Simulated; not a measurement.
# OSi: vertical energies of changing the electron count in Python

What does it cost to change the electron count of OSi? Aim: vertical energies of changing the electron count, for OSi, run from a script.

Computed with an electronic-structure code through its Python package. Level of theory: B3LYP/aug-cc-pVDZ.

**What was measured.**

The adiabatic ionisation energy of gaseous SiO is estimated as $11.59 \pm 0.01$ eV from 1+1 REMPI of a laser-ablated plume in a Paul trap, allowing for a lowering of the threshold by the trap field of at most about 17 meV [1]. An earlier photoelectron value, quoted in the same work, is $11.61 \pm 0.01$ eV [1]. The two agree within their uncertainties, though the photoelectron value is reported to disagree with an earlier fit to a Rydberg series [1].

The $A\,^1\Pi \leftarrow X\,^1\Sigma^+$ absorption of SiO in solid neon is a vibrational progression that starts at about 235 nm at 6 K [2] and extends to shorter wavelengths. A very weak progression from laser-vaporised $\mathrm{Mg_2SiO_4}$, also in neon, originates at 234 nm at 6.3 K [3]. In the gas, REMPI places the (5,0) band at 213.977 nm and the (6,0) band at 210.47 nm [1]. These are origins and single vibronic bands, not vertical excitation energies.

The Si–O stretching fundamental in solid neon lies at 1228 $\mathrm{cm^{-1}}$ at 6.3 K [3]; a second study, at 6.5 K, finds 1228.5 $\mathrm{cm^{-1}}$ in one experiment and 1228.0 $\mathrm{cm^{-1}}$ in the others [4]. Anharmonicity puts the harmonic wavenumber of the free molecule roughly 12 $\mathrm{cm^{-1}}$ above its fundamental.

Sources

[1] "IP determination and 1+1 REMPI spectrum of SiO at 210-220 nm with implications for SiO$^{+}$ ion trap loading" (2017, arXiv:1710.08905)
[2] "Formation of silicon oxide grains at low temperature" (2013, arXiv:1312.5517)
[3] "Cold condensation of dust in the ISM" (2015, arXiv:1502.00388)
[4] "Separate silicate and carbonaceous solids formed from mixed atomic and molecular species diffusing in neon ice" (2020, arXiv:2002.10728)

The values used for the comparison:

From “IP determination and 1+1 REMPI spectrum of SiO at 210-220 nm with implications for SiO^+ ion trap loading”, 2017, arxiv:1710.08905, for the gas of OSi: ionisation energy 11.584 ± 0.011 eV (adiabatic).

The results are compared with them further down.

## 1. The structure

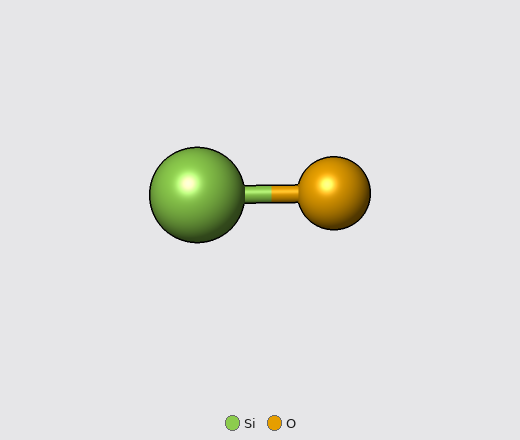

The starting structure, viewed from a chosen angle; silicon green, oxygen amber.

No structure file is read: the coordinates are typed or built in the script.

## 2. The script

Contents of run_ip.py:

```python
"""Vertical ionisation energy and electron affinity of OSi."""

import dft as az
from ase import Atoms


def total_energy(molecule, charge=0, unpaired=0):
    calc = molecule.calculation().basis(gaussian="aug-cc-pVDZ").functional("b3lyp")
    if charge:
        calc = calc.charge(charge)
    if unpaired:
        calc = calc.spin("collinear", total=unpaired)
    return calc.run(threads=1).report["free_energy_ev"]

atoms = Atoms(["Si", "O"], positions=[
    [0.7203, 0.0, 0.0],
    [-0.7203, 0.0, 0.0],
])
system = az.Crystal.molecule_from_ase(atoms)

# delta-SCF style differences, no relaxation
parent = total_energy(system, 0, 0)
cation = total_energy(system, 1, 1)
print(f"E(N)   = {parent:.5f} eV")
print(f"E(N-1) = {cation:.5f} eV  (1 unpaired)")
print(f"vertical ionisation energy {cation - parent:.3f} eV")
anion = total_energy(system, -1, 1)
print(f"E(N+1) = {anion:.5f} eV  (1 unpaired)")
print(f"vertical electron affinity {parent - anion:.3f} eV" + ("" if anion < parent else " (unbound in this basis)"))
print(f"fundamental gap IP - EA = {cation + anion - 2 * parent:.3f} eV")
```

## 3. What the engine is handed

The package turns the script's settings into the engine's input (first run):

```yaml
crystal:
  periodic: [false, false, false]
  atoms:
    - { symbol: Si, position_ang: [0.7203, 0.0, 0.0] }
    - { symbol: O, position_ang: [-0.7203, 0.0, 0.0] }
basis:
  gaussian:
    orbitals: aug-cc-pVDZ
hamiltonian:
  xc: b3lyp
```

## 4. Running it

Launch:

```
python run_ip.py
```

The program printed:

```text
E(N)   = -9924.92304 eV
E(N-1) = -9913.38392 eV  (1 unpaired)
vertical ionisation energy 11.539 eV
E(N+1) = -9924.92814 eV  (1 unpaired)
vertical electron affinity 0.005 eV
fundamental gap IP - EA = 11.534 eV
```

It took 7 s on 1 thread of Arm Neoverse V1, shared host; peak memory 0.18 GiB.

## 5. What changed from run to run

The engine's inputs for the other runs:

Run 2, against run 1:

```diff
@@ -10,0 +11,4 @@
+magnetization:
+  spin_polarized: true
+  initial_magnetization: 1.0
+total_charge: 1.0
```

Run 3, against run 1:

```diff
@@ -10,0 +11,4 @@
+magnetization:
+  spin_polarized: true
+  initial_magnetization: 1.0
+total_charge: -1.0
```

## 6. Run by run

One row for each of the 3 runs:

| run | system | unpaired or total moment | energy (eV) | <S²> | SCF cycles | CPU time (s) |
| --- | --- | --- | --- | --- | --- | --- |
| 1 | OSi | not set | -9924.9230 | 0.00 | 15 | 0.77 |
| 2 | OSi, charge +1 | 1 | -9913.3839 | 0.76 | 28 | 1.9 |
| 3 | OSi, charge -1 | 1 | -9924.9281 | 0.75 | 52 | 3.7 |

Totals carry meaning only in balanced differences at one level of theory.

## 7. Summary of results

```
                  quantity      value
vertical ionisation energy  11.539 eV
vertical electron affinity   0.005 eV
             runs compared          3
```

**Reading.** The ionisation energy is a difference of two total energies at the neutral geometry. Against the measured ionisation energy of OSi, 11.584 eV (quoted in “IP determination and 1+1 REMPI spectrum of SiO at 210-220 nm with implications for SiO^+ ion trap loading”, 2017, arxiv:1710.08905), the calculated 11.54 eV is off by -0.4 %. 2 values of this kind are on record in papers (11.584 to 11.61 eV); this one was drawn at random among those near the lowest, those with a stated uncertainty first. The calculated value is vertical, at the geometry of the script. The anion lies below the neutral molecule at this geometry. At this unrelaxed geometry removing an electron costs 11.54 eV and adding one releases 0.01 eV. Reading the output:
- The geometry is a force-field or estimated start, not a minimum of this method, and the basis set is short of its limit. All parts are taken at fixed geometry, without zero-point energy. At an unrelaxed start these energies can be a whole eV from those at the minimum, and a small affinity can change sign.
- b3lyp holds the VWN-RPA fit, as in Gaussian; the form of ORCA and Turbomole is b3lyp5.
